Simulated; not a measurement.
# NH (triplet): wave-function methods side by side, cc-pVDZ

Aim: climb from Hartree-Fock through coupled cluster and multireference methods for NH (triplet) at one geometry and basis, and see what each rung misses.

The runs use an electronic-structure code, Gaussian basis; cc-pVDZ, core rule «outside noble gas», up to 1 orbitals frozen.

Plan: UHF; CCSD(T) on ROHF; CCSD(T) on UHF; BCCD(T) on ROHF; CISD; CCSDT(Q) on ROHF; CCSDT(Q) on UHF; CISDTQ; CCSDTQ on ROHF; CCSDTQ on UHF; CASSCF and MRCISD+Q, 6 electrons in 5 orbitals; CASSCF and NEVPT4(SD), 6 electrons in 5 orbitals; CASSCF and NEVPT2, 6 electrons in 5 orbitals; Full CI.

12 further runs of the same task are left out: 3 that didn't finish, 9 set aside as unsound or not needed.

### Step 1. The geometry

The geometry is an MP2(full)/6-31G* stationary point (not a proven minimum).

2 atoms, charge 0, spin multiplicity 3.

Atoms are counted from 1 here; the program's logs count them from 0.

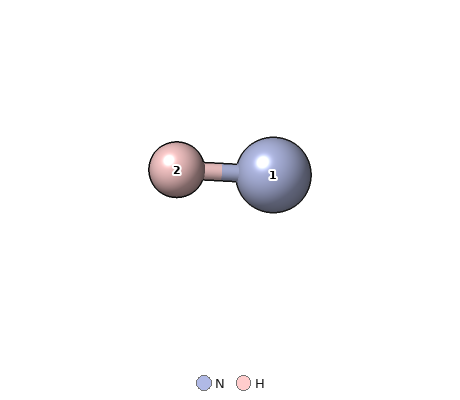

The geometry (nitrogen light blue, hydrogen pink); atoms are numbered from 1 in the order of the file.

In the tables R marks a restricted open-shell determinant and U an unrestricted one; 'valence' is the active space of 6 electrons in 5 orbitals; energies count from the table's Hartree-Fock row.

### Step 2. UHF

File in.yaml:

```yaml
crystal:
  periodic: [false, false, false]
  atoms:
    - {symbol: N, position_ang: [0.000000, 0.000000, 0.000000]}
    - {symbol: H, position_ang: [0.000000, 0.000000, 1.039430]}
basis:
  gaussian: {orbitals: cc-pVDZ}
magnetization: {spin_polarized: true, initial_magnetization: 2}
hamiltonian: {xc: hf}
output: {orbitals: {seedname: orbitals}}
```

The run is started by

```bash
$ dft run in.yaml --threads 1 --pin off --events-out ev --progress --plain --max-ram 2502MiB
```

What it wrote:

```text
Functional definition: HF
  name "HF"
  cite "Fock, Z. Phys. 61, 126 (1930) doi:10.1007/BF01340294"
  parent pbe
  exchange = exact_x
  correlation = 0
182 factors; integrals over basis functions are off by at most 5.9e-4 eV
mean field evaluation 1: about -1495.3773 eV, gradient 7.7e0 eV
mean field evaluation 2: about -1495.3773 eV, gradient 7.7e0 eV
mean field evaluation 4: about -1495.7117 eV, gradient 5.6e-1 eV
mean field evaluation 8: about -1495.7147 eV, gradient 1.3e-5 eV
mean field -1495.71466953 eV, -54.9665002734 hartree, gradient 1.7e-5 eV, S^2 2.013899; 0 other end points of the search recorded, 0 dependent functions left out
reference -1495.71466953 eV, -54.9665002734 hartree; 5, 3 occupied and 14, 16 virtual orbitals, 182 factors
Total energy: -1495.71466953 eV, -54.9665002734 hartree
```

It took 0.12 s on 1 thread of Intel Xeon Platinum 8488C, shared host.

From the report: ⟨S²⟩ of the determinant 2.014 (pure triplet: 2.00).

### Step 3. CCSD(T) on ROHF

File in.yaml:

```yaml
crystal:
  periodic: [false, false, false]
  atoms:
    - {symbol: N, position_ang: [0.000000, 0.000000, 0.000000]}
    - {symbol: H, position_ang: [0.000000, 0.000000, 1.039430]}
basis:
  gaussian: {orbitals: cc-pVDZ}
magnetization: {spin_polarized: false, initial_magnetization: 2}
correlation: {method: ccsd_t, electrons: outside_noble_gas}
```

Launched as before.

What it wrote (excerpt; [...] marks lines left out):

```text
Functional definition: HF
  name "HF"
  cite "Fock, Z. Phys. 61, 126 (1930) doi:10.1007/BF01340294"
  parent pbe
[...]
182 factors; integrals over basis functions are off by at most 5.9e-4 eV
[...]
mean field -1495.52510481 eV, -54.9595338983 hartree, gradient 9.1e-7 eV, S^2 2.000000; 0 other end points of the search recorded, 0 dependent functions left out
1 core orbitals not correlated: weight in the atoms' cores, before any rotation towards them, 1.000 or more for the frozen orbitals, at most 0.000 for the correlated occupied ones
reference -1495.52510481 eV, -54.9595338983 hartree; 4, 2 occupied and 14, 16 virtual orbitals, 182 factors
second order -2.89607704 eV of doubles, -0.11512131 eV of singles
cycle   1  -3.42406988 eV  change   -4.1e-1 eV  update   3.3e-2
[...]
cycle   9  -3.54394181 eV  change   -3.0e-6 eV  update   3.4e-6
perturbative correction -0.04309527 eV, -0.0015837220 hartree
Total energy: -1499.11214189 eV, -55.0913550797 hartree
```

It took 0.39 s on 1 thread of Intel Xeon Platinum 8488C, shared host.

From the report: correlation -3.5870 eV; T1 0.018; largest double amplitude 0.05.

### Step 4. CCSD(T) on UHF

Edit in.yaml of step 3 so:

```diff
@@ -7,3 +7,3 @@
   gaussian: {orbitals: cc-pVDZ}
-magnetization: {spin_polarized: false, initial_magnetization: 2}
+magnetization: {spin_polarized: true, initial_magnetization: 2}
 correlation: {method: ccsd_t, electrons: outside_noble_gas}
```

The command is unchanged.

What it wrote (excerpt; [...] marks lines left out):

```text
Functional definition: HF
  name "HF"
  cite "Fock, Z. Phys. 61, 126 (1930) doi:10.1007/BF01340294"
  parent pbe
[...]
182 factors; integrals over basis functions are off by at most 5.9e-4 eV
[...]
mean field -1495.71466953 eV, -54.9665002734 hartree, gradient 1.2e-6 eV, S^2 2.013899; 0 other end points of the search recorded, 0 dependent functions left out
1 core orbitals not correlated: weight in the atoms' cores, before any rotation towards them, 1.000 or more for the frozen orbitals, at most 0.000 for the correlated occupied ones
reference -1495.71466953 eV, -54.9665002734 hartree; 4, 2 occupied and 14, 16 virtual orbitals, 182 factors
second order -2.82449021 eV of doubles, -0.00000000 eV of singles
cycle   1  -3.22476086 eV  change   -4.0e-1 eV  update   3.4e-2
[...]
cycle   9  -3.35763945 eV  change   -4.4e-6 eV  update   5.5e-6
perturbative correction -0.04141584 eV, -0.0015220040 hartree
Total energy: -1499.11372482 eV, -55.0914132514 hartree
```

Run time: 0.27 s. Hardware: 1 thread of Intel Xeon Platinum 8488C, shared host.

From the report: ⟨S²⟩ of the determinant 2.014 (pure triplet: 2.00); correlation -3.3991 eV; T1 0.008; largest double amplitude 0.05.

### Step 5. BCCD(T) on ROHF

File in.yaml:

```yaml
crystal:
  periodic: [false, false, false]
  atoms:
    - {symbol: N, position_ang: [0.000000, 0.000000, 0.000000]}
    - {symbol: H, position_ang: [0.000000, 0.000000, 1.039430]}
basis:
  gaussian: {orbitals: cc-pVDZ}
magnetization: {spin_polarized: false, initial_magnetization: 2}
correlation: {method: bccd_t, electrons: outside_noble_gas}
```

Same command.

What it wrote (excerpt; [...] marks lines left out):

```text
Functional definition: HF
  name "HF"
  cite "Fock, Z. Phys. 61, 126 (1930) doi:10.1007/BF01340294"
  parent pbe
[...]
182 factors; integrals over basis functions are off by at most 5.9e-4 eV
[...]
mean field -1495.52510481 eV, -54.9595338983 hartree, gradient 9.1e-7 eV, S^2 2.000000; 0 other end points of the search recorded, 0 dependent functions left out
1 core orbitals not correlated: weight in the atoms' cores, before any rotation towards them, 1.000 or more for the frozen orbitals, at most 0.000 for the correlated occupied ones
reference -1495.52510481 eV, -54.9595338983 hartree; 4, 2 occupied and 14, 16 virtual orbitals, 182 factors
second order -2.89607704 eV of doubles, -0.11512131 eV of singles
cycle   1  -3.43375702 eV  change   -4.2e-1 eV  update   3.4e-2
[...]
cycle   9  -3.54464050 eV  change   -2.7e-6 eV  update   5.6e-6
perturbative correction -0.04254072 eV, -0.0015633426 hartree
Total energy: -1499.11228602 eV, -55.0913603766 hartree
```

Wall time 0.4 s (1 thread of Intel Xeon Platinum 8488C, shared host).

From the report: correlation -3.5872 eV; largest double amplitude 0.05.

### Step 6. CISD

Edit in.yaml of step 5 so:

```diff
@@ -8,2 +8,2 @@
 magnetization: {spin_polarized: false, initial_magnetization: 2}
-correlation: {method: bccd_t, electrons: outside_noble_gas}
+correlation: {active_space: {ras: {orbitals: [2, 2, 14], electrons: 6, max_holes: 2, max_particles: 2}, fixed_orbitals: true}}
```

Launched as before.

What it wrote:

```text
Functional definition: HF
  name "HF"
  cite "Fock, Z. Phys. 61, 126 (1930) doi:10.1007/BF01340294"
  parent pbe
  exchange = exact_x
  correlation = 0
182 factors; integrals over basis functions are off by at most 5.9e-4 eV
mean field evaluation 1: about -1495.2169 eV, gradient 8.7e0 eV
mean field evaluation 2: about -1495.2169 eV, gradient 8.7e0 eV
mean field evaluation 4: about -1495.5236 eV, gradient 4.7e-1 eV
mean field evaluation 8: about -1495.5251 eV, gradient 7.1e-5 eV
mean field -1495.52510481 eV, -54.9595338983 hartree, gradient 9.1e-7 eV, S^2 2.000000; 0 other end points of the search recorded, 0 dependent functions left out
reference -1495.52510481 eV, -54.9595338983 hartree; 5, 3 occupied and 14, 16 virtual orbitals, 182 factors
state -1498.99810549 eV, -55.0871643194 hartree
Total energy: -1498.99810549 eV, -55.0871643194 hartree
```

Run time: 0.48 s. Hardware: 1 thread of Intel Xeon Platinum 8488C, shared host.

From the report: 2,098 determinants.

### Step 7. CCSDT(Q) on ROHF

Edit in.yaml of step 6 so:

```diff
@@ -8,2 +8,2 @@
 magnetization: {spin_polarized: false, initial_magnetization: 2}
-correlation: {active_space: {ras: {orbitals: [2, 2, 14], electrons: 6, max_holes: 2, max_particles: 2}, fixed_orbitals: true}}
+correlation: {method: ccsdt_q, electrons: outside_noble_gas}
```

Launched as before.

What it wrote (excerpt; [...] marks lines left out):

```text
Functional definition: HF
  name "HF"
  cite "Fock, Z. Phys. 61, 126 (1930) doi:10.1007/BF01340294"
  parent pbe
[...]
308 factors; integrals over basis functions are off by at most 2.4e-7 eV
[...]
mean field -1495.52510847 eV, -54.9595340330 hartree, gradient 9.1e-7 eV, S^2 2.000000; 0 other end points of the search recorded, 0 dependent functions left out
1 core orbitals not correlated: weight in the atoms' cores, before any rotation towards them, 1.000 or more for the frozen orbitals, at most 0.000 for the correlated occupied ones
reference -1495.52510847 eV, -54.9595340330 hartree; 4, 2 occupied and 14, 16 virtual orbitals, 308 factors
second order -2.89607932 eV of doubles, -0.11512094 eV of singles
cycle   1  -3.42406604 eV  change   -4.1e-1 eV  update   3.6e-2
[...]
cycle  14  -3.59501682 eV  change    6.8e-8 eV  update   6.2e-8
perturbative correction -0.00305102 eV, -0.0001121228 hartree
Total energy: -1499.12317631 eV, -55.0917605872 hartree
```

Run time: 1.6 s. Hardware: 1 thread of Intel Xeon Platinum 8488C, shared host.

From the report: correlation -3.5981 eV; T1 0.018; largest double amplitude 0.05.

### Step 8. CCSDT(Q) on UHF

Edit in.yaml of step 7 so:

```diff
@@ -7,3 +7,3 @@
   gaussian: {orbitals: cc-pVDZ}
-magnetization: {spin_polarized: false, initial_magnetization: 2}
+magnetization: {spin_polarized: true, initial_magnetization: 2}
 correlation: {method: ccsdt_q, electrons: outside_noble_gas}
```

The command is unchanged.

What it wrote (excerpt; [...] marks lines left out):

```text
Functional definition: HF
  name "HF"
  cite "Fock, Z. Phys. 61, 126 (1930) doi:10.1007/BF01340294"
  parent pbe
[...]
308 factors; integrals over basis functions are off by at most 2.4e-7 eV
[...]
mean field -1495.71467239 eV, -54.9665003785 hartree, gradient 1.2e-6 eV, S^2 2.013899; 0 other end points of the search recorded, 0 dependent functions left out
1 core orbitals not correlated: weight in the atoms' cores, before any rotation towards them, 1.000 or more for the frozen orbitals, at most 0.000 for the correlated occupied ones
reference -1495.71467239 eV, -54.9665003785 hartree; 4, 2 occupied and 14, 16 virtual orbitals, 308 factors
second order -2.82449252 eV of doubles, -0.00000000 eV of singles
cycle   1  -3.22475761 eV  change   -4.0e-1 eV  update   3.7e-2
[...]
cycle  14  -3.40679622 eV  change    5.8e-8 eV  update   8.5e-8
perturbative correction -0.00297239 eV, -0.0001092332 hartree
Total energy: -1499.12444100 eV, -55.0918070636 hartree
```

It took 1.5 s on 1 thread of Intel Xeon Platinum 8488C, shared host.

From the report: ⟨S²⟩ of the determinant 2.014 (pure triplet: 2.00); correlation -3.4098 eV; T1 0.008; largest double amplitude 0.05.

### Step 9. CISDTQ

File in.yaml:

```yaml
crystal:
  periodic: [false, false, false]
  atoms:
    - {symbol: N, position_ang: [0.000000, 0.000000, 0.000000]}
    - {symbol: H, position_ang: [0.000000, 0.000000, 1.039430]}
basis:
  gaussian: {orbitals: cc-pVDZ}
magnetization: {spin_polarized: false, initial_magnetization: 2}
correlation: {active_space: {ras: {orbitals: [2, 2, 14], electrons: 6, max_holes: 4, max_particles: 4}, fixed_orbitals: true}}
```

Launched as before.

What it wrote:

```text
Functional definition: HF
  name "HF"
  cite "Fock, Z. Phys. 61, 126 (1930) doi:10.1007/BF01340294"
  parent pbe
  exchange = exact_x
  correlation = 0
182 factors; integrals over basis functions are off by at most 5.9e-4 eV
mean field evaluation 1: about -1495.2169 eV, gradient 8.7e0 eV
mean field evaluation 2: about -1495.2169 eV, gradient 8.7e0 eV
mean field evaluation 4: about -1495.5236 eV, gradient 4.7e-1 eV
mean field evaluation 8: about -1495.5251 eV, gradient 7.1e-5 eV
mean field -1495.52510481 eV, -54.9595338983 hartree, gradient 9.1e-7 eV, S^2 2.000000; 0 other end points of the search recorded, 0 dependent functions left out
reference -1495.52510481 eV, -54.9595338983 hartree; 5, 3 occupied and 14, 16 virtual orbitals, 182 factors
state -1499.12216882 eV, -55.0917235627 hartree
Total energy: -1499.12216882 eV, -55.0917235627 hartree
```

Wall time 1.2 s (1 thread of Intel Xeon Platinum 8488C, shared host).

From the report: 66,912 determinants.

### Step 10. CCSDTQ on ROHF

Edit in.yaml of step 9 so:

```diff
@@ -8,2 +8,2 @@
 magnetization: {spin_polarized: false, initial_magnetization: 2}
-correlation: {active_space: {ras: {orbitals: [2, 2, 14], electrons: 6, max_holes: 4, max_particles: 4}, fixed_orbitals: true}}
+correlation: {method: ccsdtq, electrons: outside_noble_gas}
```

Launched as before.

What it wrote (excerpt; [...] marks lines left out):

```text
Functional definition: HF
  name "HF"
  cite "Fock, Z. Phys. 61, 126 (1930) doi:10.1007/BF01340294"
  parent pbe
[...]
308 factors; integrals over basis functions are off by at most 2.4e-7 eV
[...]
mean field -1495.52510847 eV, -54.9595340330 hartree, gradient 9.1e-7 eV, S^2 2.000000; 0 other end points of the search recorded, 0 dependent functions left out
1 core orbitals not correlated: weight in the atoms' cores, before any rotation towards them, 1.000 or more for the frozen orbitals, at most 0.000 for the correlated occupied ones
reference -1495.52510847 eV, -54.9595340330 hartree; 4, 2 occupied and 14, 16 virtual orbitals, 308 factors
second order -2.89607932 eV of doubles, -0.11512094 eV of singles
cycle   1  -3.42406604 eV  change   -4.1e-1 eV  update   3.6e-2
[...]
cycle  14  -3.59850004 eV  change    2.6e-7 eV  update   1.3e-7
Total energy: -1499.12360851 eV, -55.0917764704 hartree
```

It took 13 s on 1 thread of Intel Xeon Platinum 8488C, shared host.

From the report: correlation -3.5985 eV; T1 0.018; largest double amplitude 0.05.

(Part 1 of 2 ends here.)
